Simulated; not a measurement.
# WCH₂+ (sextet): the correlation ladder, def2-SVP

Aim: climb from Hartree-Fock through coupled cluster and multireference methods for WCH₂+ (sextet) at one geometry and basis, and see what each rung misses.

Method: def2-SVP, core rule «outside noble gas», up to 5 orbitals frozen; program: unnamed code, Gaussian basis.

The runs, in order: UHF; CCSD(T) on ROHF; CCSD(T) on UHF; CISD as a restricted active space (open shells left free, so some higher excitations enter); CCSDT(Q) on ROHF; CCSDT(Q) on UHF; CASSCF and NEVPT2, 11 electrons in 11 orbitals.

14 further runs of the same task are left out: 4 that didn't finish, 10 set aside as unsound or not needed. Runs told in other sessions of the task aren't counted.

## (1) The geometry

The geometry is a PBE0/def2-TZVP stationary point (not a proven minimum). No spin-orbit coupling is included. Elements past krypton take def2 core potentials.

4 atoms, charge 1, spin multiplicity 6.

Atoms are counted from 1 here; the program's logs count them from 0.

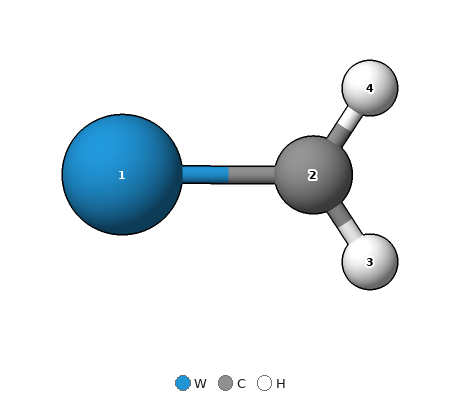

The geometry (tungsten blue, carbon grey, hydrogen white); atoms are numbered from 1 in the order of the file.

In the tables R marks a restricted open-shell determinant and U an unrestricted one; 'frontier' is the active space of 11 electrons in 11 orbitals; energies count from the table's Hartree-Fock row.

## (2) UHF

The input, in.yaml:

```yaml
crystal:
  periodic: [false, false, false]
  atoms:
    - {symbol: W, position_ang: [0.000000, 0.000000, 0.148696]}
    - {symbol: C, position_ang: [0.000000, 0.000000, -1.863310]}
    - {symbol: H, position_ang: [0.000000, -0.917554, -2.458762]}
    - {symbol: H, position_ang: [0.000000, 0.917554, -2.458762]}
basis:
  gaussian: {orbitals: def2-SVP}
total_charge: 1
magnetization: {spin_polarized: true, initial_magnetization: 5}
hamiltonian: {xc: hf}
output: {orbitals: {seedname: orbitals}}
```

The run is started by

```
dft run in.yaml --threads 1 --pin off --events-out ev --progress --plain --max-ram 2393MiB
```

What it wrote:

```text
Functional definition: HF
  name "HF"
  cite "Fock, Z. Phys. 61, 126 (1930) doi:10.1007/BF01340294"
  parent pbe
  exchange = exact_x
  correlation = 0
571 factors; integrals over basis functions are off by at most 9.8e-4 eV
mean field evaluation 1: about -2855.4012 eV, gradient 2.4e1 eV
mean field evaluation 2: about -2855.4083 eV, gradient 2.4e1 eV
mean field evaluation 4: about -2858.5748 eV, gradient 2.4e0 eV
mean field evaluation 8: about -2858.7032 eV, gradient 2.9e-1 eV
mean field evaluation 16: about -2853.2331 eV, gradient 9.4e0 eV
mean field evaluation 32: about -2857.5176 eV, gradient 2.3e0 eV
mean field evaluation 64: about -2855.1364 eV, gradient 9.1e0 eV
mean field -2858.70862134 eV, -105.0556041321 hartree, gradient 1.4e-5 eV, S^2 8.763775; 3 other end points of the search recorded, 0 dependent functions left out
reference -2858.70862134 eV, -105.0556041321 hartree; 13, 8 occupied and 43, 48 virtual orbitals, 571 factors
Total energy: -2858.70862134 eV, -105.0556041321 hartree
```

Run time: 1.5 s. Hardware: 1 thread of Intel Xeon at 2.60GHz, shared host.

From the report: ⟨S²⟩ of the determinant 8.764 (pure sextet: 8.75).

## (3) CCSD(T) on ROHF

Edit in.yaml of step 2 so:

```diff
@@ -10,4 +10,4 @@
 total_charge: 1
-magnetization: {spin_polarized: true, initial_magnetization: 5}
-hamiltonian: {xc: hf}
-output: {orbitals: {seedname: orbitals}}
+magnetization: {spin_polarized: false, initial_magnetization: 5}
+correlation: {method: ccsd_t, electrons: outside_noble_gas}
+output: {forces: true}
```

Launched as before.

What it wrote:

```text
Functional definition: HF
  name "HF"
  cite "Fock, Z. Phys. 61, 126 (1930) doi:10.1007/BF01340294"
  parent pbe
  exchange = exact_x
  correlation = 0
571 factors; integrals over basis functions are off by at most 9.8e-4 eV
mean field evaluation 1: about -2855.5636 eV, gradient 2.9e1 eV
mean field evaluation 2: about -2855.5699 eV, gradient 2.9e1 eV
mean field evaluation 4: about -2858.4894 eV, gradient 2.5e0 eV
mean field evaluation 8: about -2858.5397 eV, gradient 5.4e-3 eV
mean field evaluation 16: about -2858.4833 eV, gradient 2.5e0 eV
mean field evaluation 32: about -2857.1155 eV, gradient 1.6e-1 eV
mean field evaluation 64: about -2858.5306 eV, gradient 4.5e-1 eV
mean field evaluation 96: about -2857.4163 eV, gradient 2.2e-6 eV
mean field evaluation 128: about -2857.1151 eV, gradient 9.4e-2 eV
mean field evaluation 160: about -2852.1813 eV, gradient 1.7e0 eV
mean field evaluation 192: about -2851.8142 eV, gradient 7.0e0 eV
mean field evaluation 224: about -2857.1074 eV, gradient 8.4e-2 eV
mean field evaluation 256: about -2855.5034 eV, gradient 9.6e0 eV
mean field evaluation 288: about -2855.4791 eV, gradient 8.6e-3 eV
mean field evaluation 320: about -2855.4437 eV, gradient 4.6e0 eV
mean field evaluation 352: about -2852.2285 eV, gradient 3.3e1 eV
mean field evaluation 384: about -2857.1150 eV, gradient 3.9e-4 eV
mean field evaluation 416: about -2854.0060 eV, gradient 1.3e1 eV
mean field evaluation 448: about -2855.6253 eV, gradient 1.9e0 eV
mean field evaluation 480: about -2855.1848 eV, gradient 4.7e-1 eV
mean field evaluation 512: about -2855.4353 eV, gradient 1.3e0 eV
mean field evaluation 544: about -2857.0561 eV, gradient 1.4e0 eV
mean field evaluation 576: about -2857.0010 eV, gradient 1.8e0 eV
mean field evaluation 608: about -2857.1145 eV, gradient 1.5e-2 eV
mean field evaluation 640: about -2855.9564 eV, gradient 4.6e0 eV
mean field evaluation 672: about -2855.3805 eV, gradient 1.1e0 eV
mean field evaluation 704: about -2852.9838 eV, gradient 4.7e-4 eV
mean field -2858.53965910 eV, -105.0493948841 hartree, gradient 2.2e-6 eV, S^2 8.750000; 20 other end points of the search recorded, 0 dependent functions left out
mean field evaluation 736: about -2855.4012 eV, gradient 2.4e1 eV
mean field evaluation 768: about -2857.6390 eV, gradient 5.6e-4 eV
determinant -2858.53965910 eV, -105.0493948841 hartree, with singles and doubles -2864.33628478 eV, -105.2624169489 hartree
determinant -2857.41628036 eV, -105.0081114768 hartree, with singles and doubles -2862.97305969 eV, -105.2123193507 hartree
determinant -2857.11501036 eV, -104.9970400086 hartree, with singles and doubles -2862.66010001 eV, -105.2008182948 hartree
determinant -2857.11447160 eV, -104.9970202096 hartree, with singles and doubles -2862.66007011 eV, -105.2008171957 hartree
determinant -2857.00402180 eV, -104.9929612543 hartree, with singles and doubles -2862.48741193 eV, -105.1944721247 hartree
determinant -2855.89036096 eV, -104.9520349733 hartree, with singles and doubles -2861.34936377 eV, -105.1526496264 hartree
determinant -2855.47915442 eV, -104.9369234117 hartree, with singles and doubles -2860.93507758 eV, -105.1374248896 hartree
determinant -2855.44247621 eV, -104.9355755123 hartree, with singles and doubles -2860.88470329 eV, -105.1355736685 hartree
determinant -2855.18835255 eV, -104.9262366402 hartree, with singles and doubles -2861.58942769 eV, -105.1614718128 hartree
determinant -2855.15685418 eV, -104.9250790964 hartree, with singles and doubles -2860.67078651 eV, -105.1277123721 hartree
5 core orbitals not correlated: weight in the atoms' cores, before any rotation towards them, 0.998 or more for the frozen orbitals, at most 0.001 for the correlated occupied ones
reference -2858.53965910 eV, -105.0493948841 hartree; 8, 3 occupied and 43, 48 virtual orbitals, 571 factors
second order -5.10826670 eV of doubles, -0.03544154 eV of singles
cycle   1  -5.79731781 eV  change   -6.9e-4 eV  update   1.1e-3
cycle   2  -5.79752615 eV  change   -2.1e-4 eV  update   7.4e-4
cycle   3  -5.79763509 eV  change   -1.1e-4 eV  update   4.1e-4
cycle   4  -5.79758644 eV  change    4.9e-5 eV  update   1.2e-4
cycle   5  -5.79771734 eV  change   -1.3e-4 eV  update   4.1e-5
cycle   6  -5.79776597 eV  change   -4.9e-5 eV  update   1.7e-5
cycle   7  -5.79774882 eV  change    1.7e-5 eV  update   7.3e-6
cycle   8  -5.79774243 eV  change    6.4e-6 eV  update   2.5e-6
cycle   9  -5.79774293 eV  change   -5.0e-7 eV  update   9.0e-7
cycle  10  -5.79774311 eV  change   -1.8e-7 eV  update   3.2e-7
perturbative correction -0.18722516 eV, -0.0068803976 hartree
the calculation of the forces begins
Total energy: -2864.52462737 eV, -105.2693384112 hartree
Atom 0 at     0.000000     0.000000     0.148696 Å, force     0.000000     0.000000     0.621388 eV/Å
Atom 1 at     0.000000     0.000000    -1.863310 Å, force     0.000000    -0.000000    -0.177980 eV/Å
Atom 2 at     0.000000    -0.917554    -2.458762 Å, force    -0.000000    -0.305744    -0.221704 eV/Å
Atom 3 at     0.000000     0.917554    -2.458762 Å, force    -0.000000     0.305744    -0.221704 eV/Å
Dipole moment:     0.000000    -0.000000    -0.074030 e Å
```

It took 20 s on 1 thread of Intel Xeon at 2.60GHz, shared host.

From the report: correlation -5.9850 eV; T1 0.024; largest double amplitude 0.04.

## (4) CCSD(T) on UHF

Edit in.yaml of step 3 so:

```diff
@@ -10,3 +10,3 @@
 total_charge: 1
-magnetization: {spin_polarized: false, initial_magnetization: 5}
+magnetization: {spin_polarized: true, initial_magnetization: 5}
 correlation: {method: ccsd_t, electrons: outside_noble_gas}
```

The command is unchanged.

What it wrote:

```text
Functional definition: HF
  name "HF"
  cite "Fock, Z. Phys. 61, 126 (1930) doi:10.1007/BF01340294"
  parent pbe
  exchange = exact_x
  correlation = 0
571 factors; integrals over basis functions are off by at most 9.8e-4 eV
mean field evaluation 1: about -2855.4012 eV, gradient 2.4e1 eV
mean field evaluation 2: about -2855.4083 eV, gradient 2.4e1 eV
mean field evaluation 4: about -2858.5748 eV, gradient 2.4e0 eV
mean field evaluation 8: about -2858.7032 eV, gradient 2.9e-1 eV
mean field evaluation 16: about -2853.2331 eV, gradient 9.4e0 eV
mean field evaluation 32: about -2857.8637 eV, gradient 5.5e0 eV
mean field evaluation 64: about -2858.6995 eV, gradient 4.4e-1 eV
mean field evaluation 96: about -2857.3070 eV, gradient 8.5e-1 eV
mean field evaluation 128: about -2857.1976 eV, gradient 2.0e-2 eV
mean field evaluation 160: about -2855.3833 eV, gradient 2.1e0 eV
mean field evaluation 192: about -2855.5113 eV, gradient 3.5e-1 eV
mean field evaluation 224: about -2857.3276 eV, gradient 4.6e-1 eV
mean field evaluation 256: about -2857.5397 eV, gradient 2.2e0 eV
mean field evaluation 288: about -2856.4449 eV, gradient 8.1e0 eV
mean field -2858.70862134 eV, -105.0556041321 hartree, gradient 1.6e-6 eV, S^2 8.763775; 13 other end points of the search recorded, 0 dependent functions left out
determinant -2858.70862134 eV, -105.0556041321 hartree, with singles and doubles -2864.42854930 eV, -105.2658076074 hartree
determinant -2857.63904703 eV, -105.0162980011 hartree, with singles and doubles -2863.07067091 eV, -105.2159064969 hartree
determinant -2857.33563338 eV, -105.0051477552 hartree, with singles and doubles -2862.76110662 eV, -105.2045302193 hartree
determinant -2857.33500367 eV, -105.0051246138 hartree, with singles and doubles -2862.76113790 eV, -105.2045313688 hartree
determinant -2857.19760486 eV, -105.0000753006 hartree, with singles and doubles -2862.57751319 eV, -105.1977832851 hartree
determinant -2856.02664529 eV, -104.9570433301 hartree, with singles and doubles -2861.43385929 eV, -105.1557547795 hartree
determinant -2855.61615319 eV, -104.9419580235 hartree, with singles and doubles -2861.02599182 eV, -105.1407659262 hartree
determinant -2855.57421239 eV, -104.9404167278 hartree, with singles and doubles -2860.96996565 eV, -105.1387070025 hartree
5 core orbitals not correlated: weight in the atoms' cores, before any rotation towards them, 0.998 or more for the frozen orbitals, at most 0.001 for the correlated occupied ones
reference -2858.70862134 eV, -105.0556041321 hartree; 8, 3 occupied and 43, 48 virtual orbitals, 571 factors
second order -5.05732751 eV of doubles, -0.00000000 eV of singles
cycle   1  -5.72074500 eV  change   -8.2e-4 eV  update   1.2e-3
cycle   2  -5.72095730 eV  change   -2.1e-4 eV  update   8.0e-4
cycle   3  -5.72105601 eV  change   -9.9e-5 eV  update   4.6e-4
cycle   4  -5.72097936 eV  change    7.7e-5 eV  update   1.3e-4
cycle   5  -5.72113188 eV  change   -1.5e-4 eV  update   4.3e-5
cycle   6  -5.72119575 eV  change   -6.4e-5 eV  update   1.7e-5
cycle   7  -5.72118528 eV  change    1.0e-5 eV  update   6.8e-6
cycle   8  -5.72117925 eV  change    6.0e-6 eV  update   2.8e-6
cycle   9  -5.72117924 eV  change    6.9e-9 eV  update   1.0e-6
cycle  10  -5.72117943 eV  change   -1.9e-7 eV  update   3.2e-7
perturbative correction -0.18611412 eV, -0.0068395676 hartree
the calculation of the forces begins
Total energy: -2864.61591489 eV, -105.2726931660 hartree
Atom 0 at     0.000000     0.000000     0.148696 Å, force    -0.000000     0.000000     0.622448 eV/Å
Atom 1 at     0.000000     0.000000    -1.863310 Å, force     0.000000    -0.000000    -0.179350 eV/Å
Atom 2 at     0.000000    -0.917554    -2.458762 Å, force    -0.000000    -0.304816    -0.221549 eV/Å
Atom 3 at     0.000000     0.917554    -2.458762 Å, force    -0.000000     0.304816    -0.221549 eV/Å
Dipole moment:     0.000000     0.000000    -0.076066 e Å
```

Run time: 17 s. Hardware: 1 thread of Intel Xeon at 2.60GHz, shared host.

From the report: ⟨S²⟩ of the determinant 8.764 (pure sextet: 8.75); correlation -5.9073 eV; T1 0.023; largest double amplitude 0.05.

## (5) CISD as a restricted active space (open shells left free, so some higher excitations enter)

Edit in.yaml of step 4 so:

```diff
@@ -10,4 +10,3 @@
 total_charge: 1
-magnetization: {spin_polarized: true, initial_magnetization: 5}
-correlation: {method: ccsd_t, electrons: outside_noble_gas}
-output: {forces: true}
+magnetization: {spin_polarized: false, initial_magnetization: 5}
+correlation: {active_space: {ras: {orbitals: [3, 5, 43], electrons: 11, max_holes: 2, max_particles: 2}, fixed_orbitals: true}}
```

Launched as before.

What it wrote:

```text
Functional definition: HF
  name "HF"
  cite "Fock, Z. Phys. 61, 126 (1930) doi:10.1007/BF01340294"
  parent pbe
  exchange = exact_x
  correlation = 0
571 factors; integrals over basis functions are off by at most 9.8e-4 eV
mean field evaluation 1: about -2855.5636 eV, gradient 2.9e1 eV
mean field evaluation 2: about -2855.5699 eV, gradient 2.9e1 eV
mean field evaluation 4: about -2858.4894 eV, gradient 2.5e0 eV
mean field evaluation 8: about -2858.5397 eV, gradient 5.4e-3 eV
mean field evaluation 16: about -2857.3303 eV, gradient 4.1e0 eV
mean field evaluation 32: about -2852.2626 eV, gradient 1.6e1 eV
mean field evaluation 64: about -2857.1416 eV, gradient 5.8e-1 eV
mean field evaluation 96: about -2857.1145 eV, gradient 1.5e-3 eV
mean field evaluation 128: about -2858.4833 eV, gradient 2.5e0 eV
mean field -2858.53965910 eV, -105.0493948841 hartree, gradient 2.2e-6 eV, S^2 8.750000; 14 other end points of the search recorded, 0 dependent functions left out
reference -2858.53965910 eV, -105.0493948841 hartree; 13, 8 occupied and 43, 48 virtual orbitals, 571 factors
state -2863.97569493 eV, -105.2491655162 hartree
Total energy: -2863.97569493 eV, -105.2491655162 hartree
```

Wall time 26 s (1 thread of Intel Xeon at 2.60GHz, shared host).

From the report: 210,142 determinants.

## (6) CCSDT(Q) on ROHF

Edit in.yaml of step 5 so:

```diff
@@ -11,2 +11,2 @@
 magnetization: {spin_polarized: false, initial_magnetization: 5}
-correlation: {active_space: {ras: {orbitals: [3, 5, 43], electrons: 11, max_holes: 2, max_particles: 2}, fixed_orbitals: true}}
+correlation: {method: ccsdt_q, electrons: outside_noble_gas}
```

The command is unchanged.

What it wrote:

```text
Functional definition: HF
  name "HF"
  cite "Fock, Z. Phys. 61, 126 (1930) doi:10.1007/BF01340294"
  parent pbe
  exchange = exact_x
  correlation = 0
1059 factors; integrals over basis functions are off by at most 2.4e-7 eV
mean field evaluation 1: about -2855.5637 eV, gradient 2.9e1 eV
mean field evaluation 2: about -2855.5695 eV, gradient 2.9e1 eV
mean field evaluation 4: about -2858.4893 eV, gradient 2.5e0 eV
mean field evaluation 8: about -2858.5397 eV, gradient 5.2e-3 eV
mean field evaluation 16: about -2858.4834 eV, gradient 2.5e0 eV
mean field evaluation 32: about -2857.1155 eV, gradient 1.6e-1 eV
mean field evaluation 64: about -2858.5306 eV, gradient 4.5e-1 eV
mean field evaluation 96: about -2857.4163 eV, gradient 2.1e-6 eV
mean field evaluation 128: about -2857.1151 eV, gradient 9.3e-2 eV
mean field evaluation 160: about -2852.1815 eV, gradient 1.7e0 eV
mean field evaluation 192: about -2852.1714 eV, gradient 4.0e0 eV
mean field evaluation 224: about -2857.1074 eV, gradient 8.4e-2 eV
mean field evaluation 256: about -2855.5034 eV, gradient 9.6e0 eV
mean field evaluation 288: about -2855.4792 eV, gradient 8.1e-3 eV
mean field evaluation 320: about -2855.4438 eV, gradient 4.6e0 eV
mean field evaluation 352: about -2852.2277 eV, gradient 3.3e1 eV
mean field evaluation 384: about -2854.6386 eV, gradient 2.6e1 eV
mean field evaluation 416: about -2854.5353 eV, gradient 7.4e0 eV
mean field evaluation 448: about -2855.4811 eV, gradient 5.3e-1 eV
mean field evaluation 480: about -2855.1877 eV, gradient 1.9e-1 eV
mean field evaluation 512: about -2855.4760 eV, gradient 1.3e0 eV
mean field evaluation 544: about -2857.0718 eV, gradient 3.0e-1 eV
mean field evaluation 576: about -2857.0052 eV, gradient 1.5e0 eV
mean field evaluation 608: about -2857.1145 eV, gradient 4.4e-3 eV
mean field evaluation 640: about -2855.6129 eV, gradient 3.6e0 eV
mean field evaluation 672: about -2855.4073 eV, gradient 7.0e-1 eV
mean field evaluation 704: about -2858.4958 eV, gradient 1.9e0 eV
mean field evaluation 736: about -2857.0041 eV, gradient 1.1e-2 eV
mean field evaluation 768: about -2855.8904 eV, gradient 4.4e-4 eV
mean field -2858.53969299 eV, -105.0493961295 hartree, gradient 2.1e-6 eV, S^2 8.750000; 20 other end points of the search recorded, 0 dependent functions left out
mean field evaluation 800: about -2857.6391 eV, gradient 5.4e-4 eV
determinant -2858.53969299 eV, -105.0493961295 hartree, with singles and doubles -2864.33629954 eV, -105.2624174911 hartree
determinant -2857.41631529 eV, -105.0081127604 hartree, with singles and doubles -2862.97307921 eV, -105.2123200681 hartree
determinant -2857.11504501 eV, -104.9970412819 hartree, with singles and doubles -2862.66011899 eV, -105.2008189922 hartree
determinant -2857.11450615 eV, -104.9970214792 hartree, with singles and doubles -2862.66008888 eV, -105.2008178856 hartree
determinant -2857.00405939 eV, -104.9929626356 hartree, with singles and doubles -2862.48743219 eV, -105.1944728693 hartree
determinant -2855.89040605 eV, -104.9520366304 hartree, with singles and doubles -2861.34939345 eV, -105.1526507169 hartree
determinant -2855.47919994 eV, -104.9369250847 hartree, with singles and doubles -2860.93510610 eV, -105.1374259379 hartree
determinant -2855.44252084 eV, -104.9355771524 hartree, with singles and doubles -2860.88473352 eV, -105.1355747794 hartree
determinant -2855.18839317 eV, -104.9262381326 hartree, with singles and doubles -2861.58945046 eV, -105.1614726494 hartree
determinant -2855.15689708 eV, -104.9250806730 hartree, with singles and doubles -2860.67081754 eV, -105.1277135122 hartree
5 core orbitals not correlated: weight in the atoms' cores, before any rotation towards them, 0.998 or more for the frozen orbitals, at most 0.001 for the correlated occupied ones
reference -2858.53969299 eV, -105.0493961295 hartree; 8, 3 occupied and 43, 48 virtual orbitals, 1059 factors
second order -5.10826230 eV of doubles, -0.03544128 eV of singles
cycle   1  -5.55145854 eV  change   -4.1e-1 eV  update   8.3e-2
cycle   2  -5.83194038 eV  change   -2.8e-1 eV  update   3.9e-2
cycle   3  -6.02161921 eV  change   -1.9e-1 eV  update   2.4e-2
cycle   4  -6.00717976 eV  change    1.4e-2 eV  update   8.1e-3
cycle   5  -6.00173351 eV  change    5.4e-3 eV  update   4.8e-3
cycle   6  -6.00546914 eV  change   -3.7e-3 eV  update   2.4e-3
cycle   7  -6.00765901 eV  change   -2.2e-3 eV  update   1.5e-3
cycle   8  -6.00769073 eV  change   -3.2e-5 eV  update   6.4e-4
cycle   9  -6.00780441 eV  change   -1.1e-4 eV  update   3.7e-4
cycle  10  -6.00773737 eV  change    6.7e-5 eV  update   1.8e-4
cycle  11  -6.00763261 eV  change    1.0e-4 eV  update   1.1e-4
cycle  12  -6.00770690 eV  change   -7.4e-5 eV  update   6.4e-5
cycle  13  -6.00772480 eV  change   -1.8e-5 eV  update   3.2e-5
cycle  14  -6.00777363 eV  change   -4.9e-5 eV  update   1.9e-5
cycle  15  -6.00777428 eV  change   -6.5e-7 eV  update   9.1e-6
cycle  16  -6.00776969 eV  change    4.6e-6 eV  update   5.1e-6
cycle  17  -6.00776801 eV  change    1.7e-6 eV  update   2.7e-6
cycle  18  -6.00776729 eV  change    7.2e-7 eV  update   1.5e-6
cycle  19  -6.00776757 eV  change   -2.8e-7 eV  update   7.6e-7
perturbative correction -0.01079698 eV, -0.0003967818 hartree
Total energy: -2864.55825754 eV, -105.2705742971 hartree
```

It took 1.7 min on 1 thread of Intel Xeon at 2.60GHz, shared host; peak memory 0.94 GiB.

From the report: correlation -6.0186 eV; T1 0.024; largest double amplitude 0.05.

(Part 1 of 2 ends here.)
